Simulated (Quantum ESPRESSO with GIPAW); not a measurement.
# Reading a static ¹⁹F powder pattern: K₃ScF₆

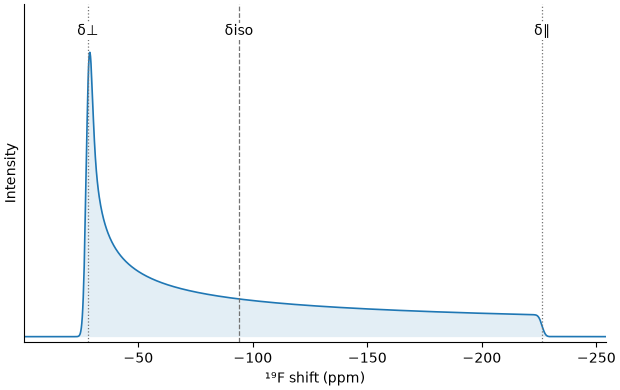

K₃ScF₆, cubic, space group Fm3̄m (No. 225). The magnetic shielding tensors come from a GIPAW calculation (PBEsol, Quantum ESPRESSO), after atoms and cell had been relaxed. Shifts (zero: CFCl₃) follow from the shieldings by a line fitted to 5 measured values of other solids, which scatter about it by 5.3 ppm. The plot shows what the F site would give in a powder that doesn't spin, from the shielding tensor alone; couplings to other nuclei are left out, and 2.8 ppm of broadening is added. The tensor is scaled by the slope of the line, as the shift is.

Each F atom has one Sc and five K at 2.00 to 3.17 Å. Two of the three principal shifts coincide, so the pattern has one high edge at δ⊥ = −27.9 ppm, where the field lies across the unique axis, and runs out at δ∥ = −226.3 ppm, where it lies along it. Far more crystallites have the axis across the field than along it, which is why the edge at δ⊥ is the high one. The span is 198.4 ppm; the mean of the three, −94.0 ppm, is where the line stands under fast magic-angle spinning. The run says nothing on whether this crystal structure is the stable one.

Wall times in the study that this comes from, which may hold more runs than are used here (PBEsol, K3ScF6, 10 atoms, k-mesh 3×3×3, cutoff 60 Ry), all on 4 MPI ranks of Arm Neoverse V2, shared host:

| program | run | wall time |
| --- | --- | --- |
| Quantum ESPRESSO | SCF | 25 s |
| Quantum ESPRESSO's gipaw.x | NMR shieldings | 4.5 min |

Each time is that of one step. Some steps read the files of earlier runs, which need not all be listed here.

[This study's Quantum ESPRESSO runs used a patched development version (8.0dev).]
